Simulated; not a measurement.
## Geometry relaxation of Ti₃Al₅ (part 1 of 2)

The run: geometry relaxation of Ti₃Al₅ (P4/mmm, 8 atoms in the cell). Method and program: DFT LDA, scalar-relativistic, plane waves, PAW, no spin polarisation.

The structure derives from a Materials Project entry. It belongs to a series of runs on one base structure; here: cell and atoms relaxed tightly for response. Figures and captions count atoms from 1; the log counts them from 0 in places.

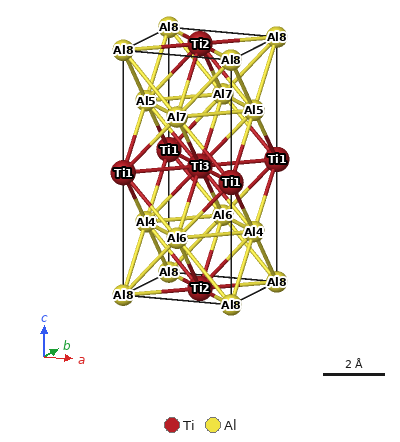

*The input geometry (ball-and-stick view of the cell of the calculation, seen slightly off an axis; atoms are numbered from 1 in the order of the input). An atom can appear more than once, as a periodic image.*

**Input file**
```yaml
crystal:
  lattice:
    - [3.8441707539, 0.0, 0.0]
    - [0.0, 3.8441707539, 0.0]
    - [0.0, 0.0, 8.2232594296]
  atoms:
    - { symbol: Ti, position: [0.0, 0.0, 0.5] }
    - { symbol: Ti, position: [0.5, 0.5, 0.0] }
    - { symbol: Ti, position: [0.5, 0.5, 0.5] }
    - { symbol: Al, position: [0.0, 0.5, 0.2524321638] }
    - { symbol: Al, position: [0.0, 0.5, 0.7475678362] }
    - { symbol: Al, position: [0.5, 0.0, 0.2524321638] }
    - { symbol: Al, position: [0.5, 0.0, 0.7475678362] }
    - { symbol: Al, position: [0.0, 0.0, 0.0] }
basis:
  ecutwfc: 420
kpoints:
  mp_grid: { grid: [12, 12, 4] }
hamiltonian:
  xc: lda
scf:
  occupations: { method: fermi_dirac, width: 0.15 }
output:
  forces: true
  stress: true
  eigenvalues: true
relax:
  adjacent_minimum: "off"
  f_tol: 0.001
  max_steps: 60
  cell: { stress_tol: 0.01 }
```

Command:
```bash
dft run input.yaml --threads 4 --pin off --max-ram 12288MiB --backend cpu --events-out ev --progress --plain --runs-dir out
```

**Output**
```
band count auto-derived: 36 (N_el = 51.0; filled up to band 26; 34 by the electrons, moments and atoms)
Engine: dft, x86_64-unknown-linux-gnu
Pseudopotentials: kind: paw
Pseudopotential: Ti, paw, valence charge 12, recommended cutoff 420 eV (normal), Ti.paw
Pseudopotential: Al, paw, valence charge 3, recommended cutoff 420 eV (normal), Al.paw
Functional definition: SPW92
  exchange = slater_x
  correlation = pw_c
Crystal: 8 atoms, lattice volume = 121.520 Å³
Basis set: ecut = 420 eV, 2379 PW (Γ)
Bands: 36, of which v1, the nominal top of the filled ones, is band 26 counted from 1 (25 counted from 0)
Symmetry: 16 space group operations
Space group: P4/mmm (ITA 123), of the structure as read, at distance tolerance 5.0e-5 Å
k-points: 84 of 576
Non-local potential: Ti, projectors of the file, l = 0: 3, l = 1: 2, l = 2: 3, l = 3: 1
Non-local potential: Al, projectors of the file, l = 0: 2, l = 1: 2, l = 2: 1
PAW form: soft (Blöchl's): semilocal exchange-correlation on the pseudo side does not see the compensation charge
PAW frozen core: Ti, regenerated for the run's functional, and the local potential with it (the file was generated under x = pbe(κ = 0.804, μ = 0.2195149727645171), c = pbe(β = 0.06672455060314922))
PAW frozen core: Al, regenerated for the run's functional, and the local potential with it (the file was generated under x = pbe(κ = 0.804, μ = 0.2195149727645171), c = pbe(β = 0.06672455060314922))
PAW one-centre angular grid: Ti, 590 points (default); XC on 64 Gauss nodes
PAW one-centre angular grid: Al, 110 points (default); XC on 64 Gauss nodes
Initial density: superposition of atomic densities (neutral atoms: chi_scale 0, normalization atom), corrected by the library's trained network
Initial wavefunctions: pseudopotential atomic-orbital guess
Functional: x = slater, c = lda
SCF iter   1: F=—  HF=-9918.870951 eV  |F-HF|=—  |Δ(HF+E_count)|=         —  Δρ=1.24e-2  dr2=5.82e-1  ethr=1.77e-3  ⟨swp⟩=6.4  Hψ=13891  notcnv=0
preconditioner: auto → Kerker (q_TF=auto, 2.361 Å⁻¹)  [metal: Δε(μ)=0.015 eV  Ē_g=5.035 eV  σ=0.150 eV  W_gap=0.03  n_scr=30 (ndim 8)  ℏωp=17.5 eV  f_vac=0.000  D(μ)=4.86/eV (n_scr^D=38)]
SCF iter   2: F=—  HF=-9918.843101 eV  |F-HF|=—  |Δ(HF+E_count)|=   2.78e-2  Δρ=6.63e-3  dr2=1.70e-1  ethr=1.14e-3  ⟨swp⟩=1.0  Hψ=3696  notcnv=0
SCF iter   3: F=—  HF=-9918.831096 eV  |F-HF|=—  |Δ(HF+E_count)|=   1.20e-2  Δρ=6.74e-4  dr2=6.19e-4  ethr=3.34e-4  ⟨swp⟩=1.8  Hψ=3100  notcnv=0
SCF iter   4: F=—  HF=-9918.831008 eV  |F-HF|=—  |Δ(HF+E_count)|=   8.85e-5  Δρ=2.03e-4  dr2=4.49e-5  ethr=1.21e-6  ⟨swp⟩=2.0  Hψ=3910  notcnv=0
SCF iter   5: F=—  HF=-9918.830993 eV  |F-HF|=—  |Δ(HF+E_count)|=   1.50e-5  Δρ=4.19e-5  dr2=3.21e-6  ethr=8.80e-8  ⟨swp⟩=2.0  Hψ=5098  notcnv=0
SCF iter   6: F=—  HF=-9918.830992 eV  |F-HF|=—  |Δ(HF+E_count)|=   8.47e-7  Δρ=1.14e-5  dr2=2.31e-7  ethr=6.29e-9  ⟨swp⟩=2.6  Hψ=4797  notcnv=0
SCF iter   7: F=-9918.830992 eV  HF=-9918.830992 eV  |F-HF|=6.21e-9  |Δ(HF+E_count)|=   6.26e-8  Δρ=2.76e-6  dr2=8.73e-9  ethr=1.96e-10  ⟨swp⟩=5.7  Hψ=10773  notcnv=0
SCF 1 converged in 7 iterations: F = -9918.830992 eV  dr2 = 8.73e-9
  greatest PAW one-centre occupation: 0.999 electrons in one spin orbital (limit 2), on the Ti atom at site 0 (counted from 0), in its partial waves of l = 0
relax step   1: F+E_penalty+E_count = -9918.83099166 eV  Δ(F+E_penalty+E_count) = +0.000e0 eV  max|allowed force component| = 1.470e-2 eV/Å  Δτ_max = 0.0000 Å  P = +0.176 GPa  Ω = 121.520 Å³  (7 SCF iters, dr2 threshold 1.00e-7 eV, accepted)
Crystal: 8 atoms, lattice volume = 121.657 Å³
Basis set: ecut = 420 eV, 2371 PW (Γ)
Initial density: handed on by an earlier stage of this run
Initial wavefunctions: those handed on with the density
iter 1 solved again at ethr=1.27e-6 eV; its pass at ethr=3.10e-3 eV (dr2=6.46e-4 eV) is discarded
SCF iter   1: F=—  HF=-9918.832813 eV  |F-HF|=—  |Δ(HF+E_count)|=         —  Δρ=6.18e-4  dr2=7.08e-4  ethr=1.27e-6  ⟨swp⟩=2.2  Hψ=14151  notcnv=0
preconditioner: auto → Kerker (q_TF=auto, 2.360 Å⁻¹)  [metal: Δε(μ)=0.015 eV  Ē_g=5.040 eV  σ=0.150 eV  W_gap=0.02  n_scr=30 (ndim 8)  ℏωp=17.5 eV  f_vac=0.000  D(μ)=5.12/eV (n_scr^D=38)]
SCF iter   2: F=—  HF=-9918.832738 eV  |F-HF|=—  |Δ(HF+E_count)|=   7.52e-5  Δρ=3.24e-4  dr2=2.04e-4  ethr=1.27e-6  ⟨swp⟩=1.0  Hψ=3025  notcnv=0
SCF iter   3: F=—  HF=-9918.832697 eV  |F-HF|=—  |Δ(HF+E_count)|=   4.11e-5  Δρ=4.21e-5  dr2=4.98e-6  ethr=3.99e-7  ⟨swp⟩=2.3  Hψ=3766  notcnv=0
iter 4 did not close the SCF: its close was put off for the readings that it lacked (scf_convergence_deferred on its scf_iter line)
SCF iter   4: F=-9918.832695 eV  HF=-9918.832695 eV  |F-HF|=3.34e-7  |Δ(HF+E_count)|=   1.48e-6  Δρ=1.14e-5  dr2=3.74e-7  ethr=9.76e-9  ⟨swp⟩=2.0  Hψ=4001  notcnv=0
iter 5 did not close the SCF: its close was put off for the readings that it lacked (scf_convergence_deferred on its scf_iter line)
SCF iter   5: F=-9918.832695 eV  HF=-9918.832695 eV  |F-HF|=3.66e-9  |Δ(HF+E_count)|=   5.01e-8  Δρ=2.00e-6  dr2=4.74e-9  ethr=7.34e-10  ⟨swp⟩=2.3  Hψ=4068  notcnv=0
SCF iter   6: F=-9918.832695 eV  HF=-9918.832695 eV  |F-HF|=4.55e-10  |Δ(HF+E_count)|=  8.97e-10  Δρ=7.16e-7  dr2=5.70e-10  ethr=9.29e-12  ⟨swp⟩=1.1  Hψ=8843  notcnv=0
SCF 2 converged in 6 iterations: F = -9918.832695 eV  dr2 = 5.70e-10
relax step   2: F+E_penalty+E_count = -9918.83269515 eV  Δ(F+E_penalty+E_count) = -1.703e-3 eV  max|allowed force component| = 1.410e-2 eV/Å  Δτ_max = 0.0029 Å  P = +0.014 GPa  Ω = 121.657 Å³  energy of the carried Pulay correction = -5.559e-5 eV  (6 SCF iters, dr2 threshold 6.40e-7 eV, accepted)
Crystal: 8 atoms, lattice volume = 121.681 Å³
iter 1 solved again at ethr=1.32e-6 eV; its pass at ethr=3.10e-3 eV (dr2=6.75e-4 eV) is discarded
SCF iter   1: F=—  HF=-9918.832810 eV  |F-HF|=—  |Δ(HF+E_count)|=         —  Δρ=3.30e-4  dr2=6.77e-4  ethr=1.32e-6  ⟨swp⟩=1.1  Hψ=11178  notcnv=0
preconditioner: auto → Kerker (q_TF=auto, 2.360 Å⁻¹)  [metal: Δε(μ)=0.017 eV  Ē_g=5.037 eV  σ=0.150 eV  W_gap=0.03  n_scr=30 (ndim 8)  ℏωp=17.5 eV  f_vac=0.000  D(μ)=5.10/eV (n_scr^D=38)]
SCF iter   2: F=—  HF=-9918.832800 eV  |F-HF|=—  |Δ(HF+E_count)|=   1.01e-5  Δρ=1.60e-4  dr2=1.83e-4  ethr=1.32e-6  ⟨swp⟩=1.0  Hψ=3024  notcnv=0
SCF iter   3: F=—  HF=-9918.832791 eV  |F-HF|=—  |Δ(HF+E_count)|=   8.92e-6  Δρ=1.56e-5  dr2=5.49e-7  ethr=3.59e-7  ⟨swp⟩=1.1  Hψ=3029  notcnv=0
SCF iter   4: F=—  HF=-9918.832781 eV  |F-HF|=—  |Δ(HF+E_count)|=   1.02e-5  Δρ=3.28e-6  dr2=1.92e-8  ethr=1.08e-9  ⟨swp⟩=2.0  Hψ=3769  notcnv=0
iter 5 did not close the SCF: its close was put off for the readings that it lacked (scf_convergence_deferred on its scf_iter line)
SCF iter   5: F=-9918.832781 eV  HF=-9918.832781 eV  |F-HF|=1.87e-9  |Δ(HF+E_count)|=   3.64e-9  Δρ=7.20e-7  dr2=2.07e-9  ethr=3.77e-11  ⟨swp⟩=2.0  Hψ=4159  notcnv=0
SCF iter   6: F=-9918.832781 eV  HF=-9918.832781 eV  |F-HF|=4.18e-11  |Δ(HF+E_count)|=  2.36e-10  Δρ=1.83e-7  dr2=4.96e-11  ethr=4.06e-12  ⟨swp⟩=2.0  Hψ=7704  notcnv=0
SCF 3 converged in 6 iterations: F = -9918.832781 eV  dr2 = 4.96e-11
relax step   3: F+E_penalty+E_count = -9918.83278099 eV  Δ(F+E_penalty+E_count) = -8.584e-5 eV  max|allowed force component| = 1.941e-4 eV/Å  Δτ_max = 0.0017 Å  P = +0.001 GPa  Ω = 121.681 Å³  energy of the carried Pulay correction = -6.555e-5 eV  (6 SCF iters, dr2 threshold 3.75e-8 eV, accepted)
Initial wavefunctions: pseudopotential atomic-orbital guess (no wavefunctions were taken with the density)
iter 1 solved again at ethr=3.27e-7 eV; its pass at ethr=3.10e-3 eV (dr2=1.67e-4 eV) is discarded
SCF iter   1: F=—  HF=-9918.832869 eV  |F-HF|=—  |Δ(HF+E_count)|=         —  Δρ=3.80e-5  dr2=4.25e-8  ethr=3.27e-7  ⟨swp⟩=2.7  Hψ=20427  notcnv=0
eigensolver tolerance schedule: the retry pair's looser diagonalisation over-reported the residual by 3924.82 of it (diagonalisation noise at 0.71 of the residual, at the tolerance the schedule requests for it); recorded, not acted on — ethr = c·dr2/N_el stays at c = 1.0e-1
preconditioner: auto → Kerker (q_TF=auto, 2.360 Å⁻¹)  [metal: Δε(μ)=0.008 eV  Ē_g=5.040 eV  σ=0.150 eV  W_gap=0.01  n_scr=30 (ndim 8)  ℏωp=17.5 eV  f_vac=0.000  D(μ)=5.10/eV (n_scr^D=38)]
SCF iter   2: F=—  HF=-9918.832870 eV  |F-HF|=—  |Δ(HF+E_count)|=   1.53e-6  Δρ=1.93e-5  dr2=1.10e-8  ethr=8.34e-11  ⟨swp⟩=2.2  Hψ=3861  notcnv=0
SCF iter   3: F=—  HF=-9918.832871 eV  |F-HF|=—  |Δ(HF+E_count)|=   2.70e-7  Δρ=2.48e-7  dr2=6.44e-11  ethr=2.16e-11  ⟨swp⟩=1.0  Hψ=3024  notcnv=0
SCF iter   4: F=—  HF=-9918.832871 eV  |F-HF|=—  |Δ(HF+E_count)|=    0.00e0  Δρ=5.96e-8  dr2=4.52e-12  ethr=1.00e-12  ⟨swp⟩=1.1  Hψ=3038  notcnv=0
iter 5 did not close the SCF: its close was put off for the readings that it lacked (scf_convergence_deferred on its scf_iter line)
SCF iter   5: F=-9918.832871 eV  HF=-9918.832871 eV  |F-HF|=0.00e0  |Δ(HF+E_count)|=    0.00e0  Δρ=2.10e-8  dr2=5.14e-13  ethr=1.00e-12  ⟨swp⟩=1.0  Hψ=3024  notcnv=0
iter 6 did not close the SCF: its close was put off for the readings that it lacked (scf_convergence_deferred on its scf_iter line)
SCF iter   6: F=-9918.832871 eV  HF=-9918.832871 eV  |F-HF|=0.00e0  |Δ(HF+E_count)|=    0.00e0  Δρ=4.93e-9  dr2=4.66e-14  ethr=1.00e-12  ⟨swp⟩=1.0  Hψ=3024  notcnv=0
iter 7 did not close the SCF: its close was put off for the readings that it lacked (scf_convergence_deferred on its scf_iter line)
SCF iter   7: F=-9918.832871 eV  HF=-9918.832871 eV  |F-HF|=3.64e-12  |Δ(HF+E_count)|=    0.00e0  Δρ=7.48e-10  dr2=7.93e-16  ethr=1.00e-12  ⟨swp⟩=1.0  Hψ=3024  notcnv=0
iter 8 did not close the SCF: its close was put off for the readings that it lacked (scf_convergence_deferred on its scf_iter line)
SCF iter   8: F=-9918.832871 eV  HF=-9918.832871 eV  |F-HF|=0.00e0  |Δ(HF+E_count)|=  1.82e-12  Δρ=1.73e-10  dr2=3.15e-17  ethr=1.00e-12  ⟨swp⟩=1.0  Hψ=3024  notcnv=0
SCF iter   9: F=-9918.832871 eV  HF=-9918.832871 eV  |F-HF|=0.00e0  |Δ(HF+E_count)|=  1.82e-12  Δρ=4.12e-11  dr2=2.70e-18  ethr=1.00e-12  ⟨swp⟩=1.0  Hψ=6386  notcnv=0
SCF 4 converged in 9 iterations: F = -9918.832871 eV  dr2 = 2.70e-18
relax step   4: F+E_penalty+E_count = -9918.83287062 eV  Δ(F+E_penalty+E_count) = -8.963e-5 eV  max|allowed force component| = 1.876e-4 eV/Å  Δτ_max = 0.0000 Å  P = +0.003 GPa  Ω = 121.681 Å³  stress off target by 4.24e-3 GPa  SCF on the basis re-selected at this cell (its energy is not comparable with the rows above)  (9 SCF iters)
```

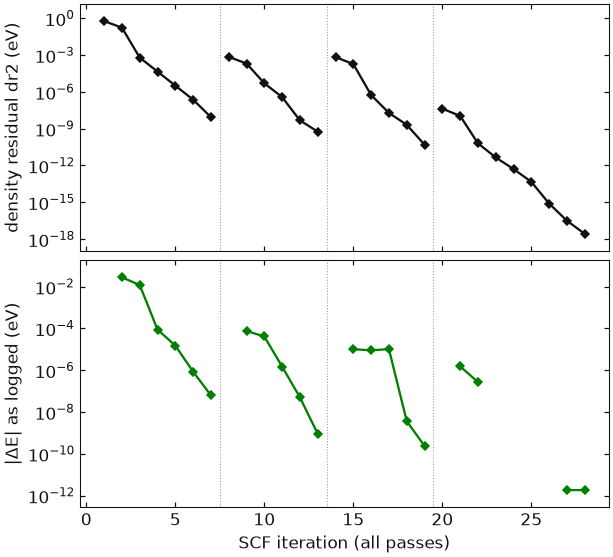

*Convergence of the self-consistent field: density residual dr2 and size of the energy change against the SCF iteration. The dotted lines part the SCF passes of the relaxation: geometry steps, rejected trials and re-solves on a re-selected basis.*

The passes take 7, 6, 6 and 9 iterations.

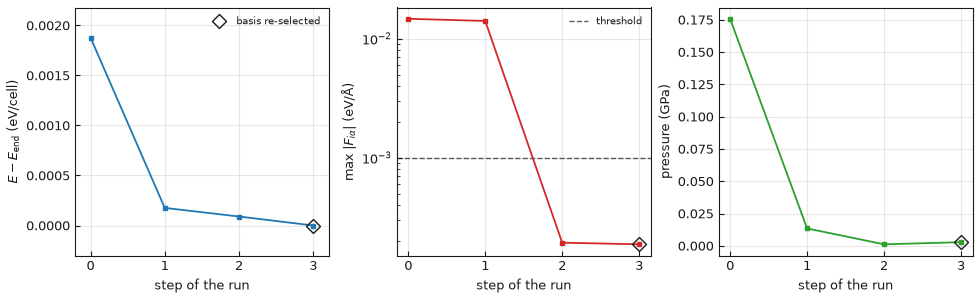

*Progress of the relaxation, step by step (the first geometry is step 0 here and step 1 in the log).*

No atom moves by more than 0.005 Å relative to the cell. The volume changes by +0.1 %, with a = b 3.844 → 3.855 Å (+0.3 %), c 8.223 → 8.189 Å (−0.4 %). Among the contacts that change: Al4–Al6 2.718 → 2.726 Å, Ti1–Ti3 2.718 → 2.726 Å, Ti2–Al8 2.718 → 2.726 Å. The space group stays P4/mmm (No. 123). After 2 geometry steps the energy has fallen by 1.8 meV per cell of the calculation. Largest force component: 0.015 eV/Å at the start, 0.00019 eV/Å at the end. The pressure goes from 0.18 to 0.00 GPa. A last SCF at the same geometry on a re-selected plane-wave basis shifts the energy by −0.1 meV per cell of the calculation. (Atoms are counted from 1 in the order of the input.)

Cost: the LDA cell relaxation behind this (8 atoms in its input) took 11 s on 4 threads of Intel Xeon 6975P-C (Granite Rapids), with a peak memory of 0.68 GiB. The host was shared, and the program was a development build.
